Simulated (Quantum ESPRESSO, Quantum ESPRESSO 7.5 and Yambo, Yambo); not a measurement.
## Quasiparticle gap of MoSeS (2H monolayer (Janus)) in Yambo

How does a plane-wave GW calculation on MoSeS (2H monolayer (Janus)) run from the first input to the gap?

Calculated with Quantum ESPRESSO 7.5 and Yambo 5.3.0; PBE and many-body steps on it, plane waves.

**Experimental background.**

- Gap 1.755 eV: optical gap, A-exciton transition energy from PL; photoluminescence; 77 K; monolayer (exfoliated MoSe2 monolayer thermally sulfurized at 800 C) on SiO2/Si (“Lifetime of Excitons in Janus Monolayer MoSSe Prepared from Exfoliated MoSe2”, 2021, arxiv:2112.11211).

### Step 1. Starting point

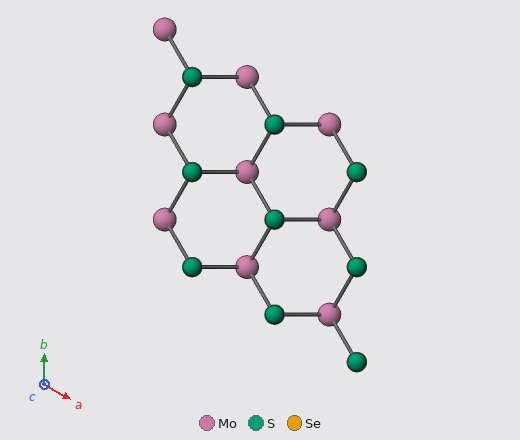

The starting structure, seen from above (molybdenum pink, sulfur teal, selenium orange). 3×3×1 cells are drawn.

The cell holds 3 atoms: 1 Mo, 1 S and 1 Se. Its edges and angles: a = 3.252 Å, b = 3.252 Å, c = 16.000 Å, α = 90.0°, β = 90.0°, γ = 120.0°. Vacuum lies along c.

The structure was relaxed with PBE. The runs that relaxed it are not among those shown.

### Step 2. Ground state

This step: Quantum ESPRESSO 7.5; DFT, PBE, plane waves, norm-conserving pseudopotentials.

The ground-state density comes first.

File pw.in:

```
&control
  calculation = 'scf'
  prefix = 'x'
  outdir = 'o'
  pseudo_dir = 'pseudo'
/
&system
  ibrav = 0
  nat = 3
  ntyp = 3
  ecutwfc = 104.0
  nbnd = 27
  force_symmorphic = .true.
/
&electrons
  conv_thr = 1e-10
  electron_maxstep = 80
  mixing_beta = 0.5
/
ATOMIC_SPECIES
  Mo 95.95 Mo.upf
  S 32.06 S.upf
  Se 78.971 Se.upf
CELL_PARAMETERS angstrom
  3.2520935078 0.0000000001 0.0000000000
  -1.6260467539 2.8163955932 0.0000000000
  0.0000000000 0.0000000000 16.0000000000
ATOMIC_POSITIONS crystal
  Mo 0.3333333333 0.6666666667 0.5036921170
  S 0.6666666667 0.3333333333 0.5991880264
  Se 0.6666666667 0.3333333333 0.3971198566
K_POINTS automatic
  12 12 1 0 0 0
```

Run with:

```sh
OMP_NUM_THREADS=1 mpirun -n 8 pw.x -nk 8 -in pw.in > pw.out
```

The log of the run:

```text
Program PWSCF v.7.5 starts

     This program is part of the open-source Quantum ESPRESSO suite
     for quantum simulation of materials; please cite
         "P. Giannozzi et al., J. Phys.:Condens. Matter 21 395502 (2009);
         "P. Giannozzi et al., J. Phys.:Condens. Matter 29 465901 (2017);
         "P. Giannozzi et al., J. Chem. Phys. 152 154105 (2020);
     in publications or presentations arising from this work. More details at
     Message from routine setup:
     using ibrav=0 with symmetry is DISCOURAGED, use correct ibrav instead

     G-vector sticks info

     bravais-lattice index     =            0
     lattice parameter (alat)  =       6.1456  a.u.
     unit-cell volume          =     988.9476 (a.u.)^3
     number of atoms/cell      =            3
     number of atomic types    =            3
     number of electrons       =        44.00
     number of Kohn-Sham states=           27
     kinetic-energy cutoff     =     104.0000  Ry
     charge density cutoff     =     416.0000  Ry
     scf convergence threshold =      1.0E-10
     mixing beta               =       0.5000
     number of iterations used =            8  plain     mixing
     Exchange-correlation= PBE
                           (   1   4   3   4   0   0   0)

     celldm(1)=   6.145566  celldm(2)=   0.000000  celldm(3)=   0.000000
     celldm(4)=   0.000000  celldm(5)=   0.000000  celldm(6)=   0.000000

     crystal axes: (cart. coord. in units of alat)
               a(1) = (   1.000000   0.000000   0.000000 )
               a(2) = (  -0.500000   0.866025   0.000000 )
               a(3) = (   0.000000   0.000000   4.919908 )

     reciprocal axes: (cart. coord. in units 2 pi/alat)
               b(1) = (  1.000000  0.577350 -0.000000 )
               b(2) = ( -0.000000  1.154701  0.000000 )
               b(3) = (  0.000000 -0.000000  0.203256 )
     Pseudo is Norm-conserving + core correction, Zval = 14.0
     Generated using ONCVPSP code by D. R. Hamann
     Using radial grid of 1640 points,  6 beta functions with:
     Pseudo is Norm-conserving + core correction, Zval =  6.0
     Generated using ONCVPSP code by D. R. Hamann
     Using radial grid of 1146 points,  6 beta functions with:
     Pseudo is Norm-conserving + core correction, Zval = 24.0
     Generated using ONCVPSP code by D. R. Hamann
     Using radial grid of 1214 points,  6 beta functions with:
     Mo               14.00    95.95000     Mo( 1.00)
     S                 6.00    32.06000     S ( 1.00)
     Se               24.00    78.97100     Se( 1.00)

      6 Sym. Ops. (no inversion) found

   Cartesian axes

     site n.     atom                  positions (alat units)
         1        Mo     tau(   1) = (  -0.0000000   0.5773503   2.4781187  )
         2        S      tau(   2) = (   0.5000000   0.2886751   2.9479498  )
         3        Se     tau(   3) = (   0.5000000   0.2886751   1.9537931  )

     number of k points=    19
                       cart. coord. in units 2pi/alat
        k(    1) = (   0.0000000   0.0000000   0.0000000), wk =   0.0138889
        k(    2) = (  -0.0000000   0.0962250   0.0000000), wk =   0.0833333
        k(    3) = (  -0.0000000   0.1924501   0.0000000), wk =   0.0833333
        k(    4) = (  -0.0000000   0.2886751   0.0000000), wk =   0.0833333
        k(    5) = (  -0.0000000   0.3849002   0.0000000), wk =   0.0833333
        k(    6) = (  -0.0000000   0.4811252   0.0000000), wk =   0.0833333
        k(    7) = (   0.0000000  -0.5773503   0.0000000), wk =   0.0416667
        k(    8) = (   0.0833333   0.1443376   0.0000000), wk =   0.0833333
        k(    9) = (   0.0833333   0.2405626   0.0000000), wk =   0.1666667
        k(   10) = (   0.0833333   0.3367877   0.0000000), wk =   0.1666667
     [... 7 further rows ...]
        k(   18) = (   0.2500000   0.5292377   0.0000000), wk =   0.1666667
        k(   19) = (   0.3333333   0.5773503   0.0000000), wk =   0.0277778

     Dense  grid:   141473 G-vectors     FFT dimensions: (  40,  40, 200)

     Initial potential from superposition of free atoms

     starting charge      43.9985, renormalised to      44.0000
     Starting wfcs are   27 randomized atomic wfcs

     per-process dynamical memory:   105.8 Mb

     Self-consistent Calculation

     iteration #  1     ecut=   104.00 Ry     beta= 0.50

     Threshold (ethr) on eigenvalues was too large:
     Diagonalizing with lowered threshold

     total energy              =    -839.16310609 Ry
     estimated scf accuracy    <       0.39899289 Ry

     iteration #  2     ecut=   104.00 Ry     beta= 0.50

     total energy              =    -839.07982087 Ry
     estimated scf accuracy    <       1.64911114 Ry

     iteration #  3     ecut=   104.00 Ry     beta= 0.50

     total energy              =    -839.32309508 Ry
     estimated scf accuracy    <       0.04635571 Ry

     iteration #  4     ecut=   104.00 Ry     beta= 0.50

     total energy              =    -839.32623986 Ry
     estimated scf accuracy    <       0.00281592 Ry

     iteration #  5     ecut=   104.00 Ry     beta= 0.50

     total energy              =    -839.32665899 Ry
     estimated scf accuracy    <       0.00276105 Ry

     iteration #  6     ecut=   104.00 Ry     beta= 0.50

     total energy              =    -839.32676777 Ry
     estimated scf accuracy    <       0.00053852 Ry

     iteration #  7     ecut=   104.00 Ry     beta= 0.50

     total energy              =    -839.32684094 Ry
     estimated scf accuracy    <       0.00000551 Ry

     iteration #  8     ecut=   104.00 Ry     beta= 0.50

     total energy              =    -839.32684257 Ry
     estimated scf accuracy    <       0.00000045 Ry

     iteration #  9     ecut=   104.00 Ry     beta= 0.50

     total energy              =    -839.32684267 Ry
     estimated scf accuracy    <       0.00000014 Ry

     iteration # 10     ecut=   104.00 Ry     beta= 0.50

     total energy              =    -839.32684270 Ry
     estimated scf accuracy    <       0.00000001 Ry

     iteration # 11     ecut=   104.00 Ry     beta= 0.50

     total energy              =    -839.32684270 Ry
     estimated scf accuracy    <          9.2E-10 Ry

     iteration # 12     ecut=   104.00 Ry     beta= 0.50

     End of self-consistent calculation

          k = 0.0000 0.0000 0.0000 ( 17583 PWs)   bands (ev):

  -206.5833-146.0844-146.0844-146.0279 -59.6954 -46.2792 -46.2792 -46.2296
   -46.2296 -46.2123 -33.8360 -33.6495 -33.6495 -13.0256 -11.7428  -4.2915
    -1.3015  -1.3015  -0.7310  -0.0412  -0.0412   1.1497   3.9510   3.9510
     4.2748   4.2748   5.7383

          k =-0.0000 0.0962 0.0000 ( 17629 PWs)   bands (ev):

  -206.5833-146.0844-146.0844-146.0279 -59.6935 -46.2792 -46.2789 -46.2298
   -46.2297 -46.2121 -33.8319 -33.6698 -33.6541 -12.9289 -11.6953  -4.1768
    -1.5634  -1.2257  -0.9553  -0.1733   0.0547   1.1126   3.7703   3.8995
     4.0382   4.2134   5.9125

          k =-0.0000 0.1925 0.0000 ( 17639 PWs)   bands (ev):

  -206.5833-146.0844-146.0844-146.0279 -59.6884 -46.2792 -46.2780 -46.2300
   -46.2298 -46.2116 -33.8206 -33.7250 -33.6668 -12.6526 -11.5604  -3.8782
    -2.1144  -1.4880  -1.0917  -0.3985   0.0265   0.9085   3.2739   3.7060
     3.7940   4.5061   6.3188

          k =-0.0000 0.2887 0.0000 ( 17659 PWs)   bands (ev):

     [... further k-points ...]

     highest occupied, lowest unoccupied level (ev):     1.1497    2.7094

!    total energy              =    -839.32684270 Ry
     estimated scf accuracy    <          2.8E-11 Ry

     The total energy is the sum of the following terms:
     one-electron contribution =   -2617.50510269 Ry
     hartree contribution      =    1277.50999038 Ry
     xc contribution           =     -84.68181246 Ry
     ewald contribution        =     585.35008207 Ry

     convergence has been achieved in  12 iterations

     XML data file, charge density, pseudopotentials, collected wavefunctions

=------------------------------------------------------------------------------=
   JOB DONE.
=------------------------------------------------------------------------------=
```

It took 31 s on 8 MPI ranks of Arm Neoverse V2, shared host; peak memory 1.3 GiB.

This step gave:

- total energy: -11419.6235 eV
- gap: 1.560 eV
- k of the valence top: 0, 0, 0
- k of the conduction bottom: 0.3333, 0.3333, 0
- least direct gap: 1.566 eV

The gap is indirect, with the least direct gap 0.006 eV higher.

### Step 3. Bands along the symmetry lines

The cheap functional maps the bands first; the places of the edges decide which points the dearer methods must see.

File pw.in:

```
&control
  calculation = 'bands'
  prefix = 'x'
  outdir = 'o'
  pseudo_dir = 'pseudo'
/
&system
  ibrav = 0
  nat = 3
  ntyp = 3
  ecutwfc = 104.0
  nbnd = 28
  force_symmorphic = .true.
/
&electrons
  conv_thr = 1e-9
  electron_maxstep = 80
  diago_full_acc = .true.
  diago_thr_init = 5e-6
/
ATOMIC_SPECIES
  Mo 95.95 Mo.upf
  S 32.06 S.upf
  Se 78.971 Se.upf
CELL_PARAMETERS angstrom
  3.2520935078 0.0000000001 0.0000000000
  -1.6260467539 2.8163955932 0.0000000000
  0.0000000000 0.0000000000 16.0000000000
ATOMIC_POSITIONS crystal
  Mo 0.3333333333 0.6666666667 0.5036921170
  S 0.6666666667 0.3333333333 0.5991880264
  Se 0.6666666667 0.3333333333 0.3971198566
K_POINTS crystal
  25
  0.00000000 0.00000000 0.00000000 1
  0.06250000 0.00000000 0.00000000 1
  0.12500000 0.00000000 0.00000000 1
  0.18750000 0.00000000 0.00000000 1
  0.25000000 0.00000000 0.00000000 1
  0.31250000 0.00000000 0.00000000 1
  0.37500000 0.00000000 0.00000000 1
  0.43750000 0.00000000 0.00000000 1
  0.50000000 0.00000000 0.00000000 1
  0.47916667 0.04166667 0.00000000 1
  0.45833333 0.08333333 0.00000000 1
  0.43750000 0.12500000 0.00000000 1
  0.41666666 0.16666666 0.00000000 1
  0.39583333 0.20833333 0.00000000 1
  0.37500000 0.25000000 0.00000000 1
  0.35416666 0.29166666 0.00000000 1
  0.33333333 0.33333333 0.00000000 1
  0.29166666 0.29166666 0.00000000 1
  0.25000000 0.25000000 0.00000000 1
  0.20833333 0.20833333 0.00000000 1
  0.16666666 0.16666666 0.00000000 1
  0.12500000 0.12500000 0.00000000 1
  0.08333333 0.08333333 0.00000000 1
  0.04166667 0.04166667 0.00000000 1
  0.00000000 0.00000000 0.00000000 1
```

The log of the run:

```text
[banner, memory and clock lines left out]
Program PWSCF v.7.5 starts

     Atomic positions and unit cell read from directory:
     o/x.save/

     Message from routine setup:
     using ibrav=0 with symmetry is DISCOURAGED, use correct ibrav instead

     G-vector sticks info

     bravais-lattice index     =            0
     lattice parameter (alat)  =       6.1456  a.u.
     unit-cell volume          =     988.9476 (a.u.)^3
     number of atoms/cell      =            3
     number of atomic types    =            3
     number of electrons       =        44.00
     number of Kohn-Sham states=           28
     kinetic-energy cutoff     =     104.0000  Ry
     charge density cutoff     =     416.0000  Ry
     Exchange-correlation= PBE
                           (   1   4   3   4   0   0   0)

     celldm(1)=   6.145566  celldm(2)=   0.000000  celldm(3)=   0.000000
     celldm(4)=   0.000000  celldm(5)=   0.000000  celldm(6)=   0.000000

     crystal axes: (cart. coord. in units of alat)
               a(1) = (   1.000000   0.000000   0.000000 )
               a(2) = (  -0.500000   0.866025   0.000000 )
               a(3) = (   0.000000   0.000000   4.919908 )

     reciprocal axes: (cart. coord. in units 2 pi/alat)
               b(1) = (  1.000000  0.577350 -0.000000 )
               b(2) = ( -0.000000  1.154701  0.000000 )
               b(3) = (  0.000000 -0.000000  0.203256 )
     Pseudo is Norm-conserving + core correction, Zval = 14.0
     Generated using ONCVPSP code by D. R. Hamann
     Using radial grid of 1640 points,  6 beta functions with:
     Pseudo is Norm-conserving + core correction, Zval =  6.0
     Generated using ONCVPSP code by D. R. Hamann
     Using radial grid of 1146 points,  6 beta functions with:
     Pseudo is Norm-conserving + core correction, Zval = 24.0
     Generated using ONCVPSP code by D. R. Hamann
     Using radial grid of 1214 points,  6 beta functions with:
     Mo               14.00    95.95000     Mo( 1.00)
     S                 6.00    32.06000     S ( 1.00)
     Se               24.00    78.97100     Se( 1.00)

      6 Sym. Ops. (no inversion) found

   Cartesian axes

     site n.     atom                  positions (alat units)
         1        Mo     tau(   1) = (  -0.0000000   0.5773503   2.4781187  )
         2        S      tau(   2) = (   0.5000000   0.2886751   2.9479498  )
         3        Se     tau(   3) = (   0.5000000   0.2886751   1.9537931  )

     number of k points=    25
                       cart. coord. in units 2pi/alat
        k(    1) = (   0.0000000   0.0000000   0.0000000), wk =   0.0800000
        k(    2) = (   0.0625000   0.0360844   0.0000000), wk =   0.0800000
        k(    3) = (   0.1250000   0.0721688   0.0000000), wk =   0.0800000
[...]
[... 13 further rows ...]
        k(   24) = (   0.0416667   0.0721688   0.0000000), wk =   0.0800000
        k(   25) = (   0.0000000   0.0000000   0.0000000), wk =   0.0800000

     Dense  grid:   141473 G-vectors     FFT dimensions: (  40,  40, 200)

     The potential is recalculated from file :
     o/x.save/charge-density

     Starting wfcs are   27 randomized atomic wfcs +    1 random wfcs

     Band Structure Calculation

     End of band structure calculation

          k = 0.0000 0.0000 0.0000 ( 17583 PWs)   bands (ev):

  -206.5832-146.0844-146.0844-146.0278 -59.6953 -46.2792 -46.2792 -46.2296
   -46.2296 -46.2122 -33.8360 -33.6494 -33.6494 -13.0256 -11.7428  -4.2915
    -1.3014  -1.3014  -0.7309  -0.0411  -0.0411   1.1497   3.9510   3.9510
     4.2748   4.2748   5.7383   6.5017

          k = 0.0625 0.0361 0.0000 ( 17625 PWs)   bands (ev):

  -206.5832-146.0844-146.0844-146.0278 -59.6942 -46.2792 -46.2790 -46.2297
   -46.2296 -46.2121 -33.8336 -33.6610 -33.6520 -12.9709 -11.7159  -4.2262
[...]
4.0360   4.2221   5.8426   6.5786

          k = 0.1250 0.0722 0.0000 ( 17645 PWs)   bands (ev):

  -206.5832-146.0844-146.0844-146.0278 -59.6912 -46.2792 -46.2785 -46.2298
[...]
3.9512   4.3246   6.0905   6.8010

[...]
k = 0.0417 0.0722 0.0000 ( 17632 PWs)   bands (ev):

  -206.5832-146.0844-146.0844-146.0278 -59.6939 -46.2792 -46.2789 -46.2297
[...]
4.0450   4.2109   5.8736   6.6038

          k = 0.0000 0.0000 0.0000 ( 17583 PWs)   bands (ev):

  -206.5832-146.0844-146.0844-146.0278 -59.6953 -46.2792 -46.2792 -46.2296
   -46.2296 -46.2122 -33.8360 -33.6494 -33.6494 -13.0256 -11.7428  -4.2915
    -1.3014  -1.3014  -0.7309  -0.0411  -0.0411   1.1497   3.9510   3.9510
     4.2748   4.2748   5.7383   6.5017

     XML data file, pseudopotentials, collected wavefunctions
```

Run time: 12 s. Hardware: 8 MPI ranks; peak memory 1.1 GiB.

Numbers from this step:

```yaml
gap: 1.560 eV
k_of_the_valence_top: 0, 0, 0
k_of_the_conduction_bottom: 0.3333, 0.3333, 0
least_direct_gap: 1.566 eV
```

The gap is 1.560 eV, as in the run before at this level.

Electronic bands along the path, in eV, zero at the top of the highest filled band:

```csv
point,band 19,band 20,band 21,band 22,band 23,band 24,band 25,band 26
Γ,-1.88,-1.19,-1.19,0.00,2.80,2.80,3.13,3.13
M,-2.95,-1.86,-0.76,-0.61,2.07,2.49,3.68,4.16
K,-3.45,-2.87,-2.09,-0.01,1.56,2.84,3.30,4.59
Γ,-1.88,-1.19,-1.19,0.00,2.80,2.80,3.13,3.13
```

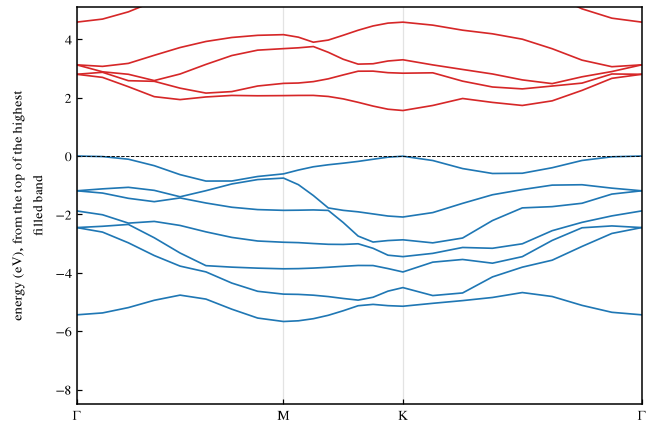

Electronic bands along the path; lines of filled and empty bands in two colours.

(Continued in part 2 of 3.)

[Paths, hosts, dates, memory and timing lines, banners, echoed tables and standing remarks are left out of the program output.]

[Logs are printed without paths, hosts, clocks, repeated set-up lines and the standing remarks that a program may print on its own settings, such as how far it seeks lower states.]

[Runs of the session that timed out or met a known fault of the program may be left out.]

[Hosts, paths, dates, database ids (printed as entryN), source tags and the programs' standing remarks are cut or masked in the printed files.]
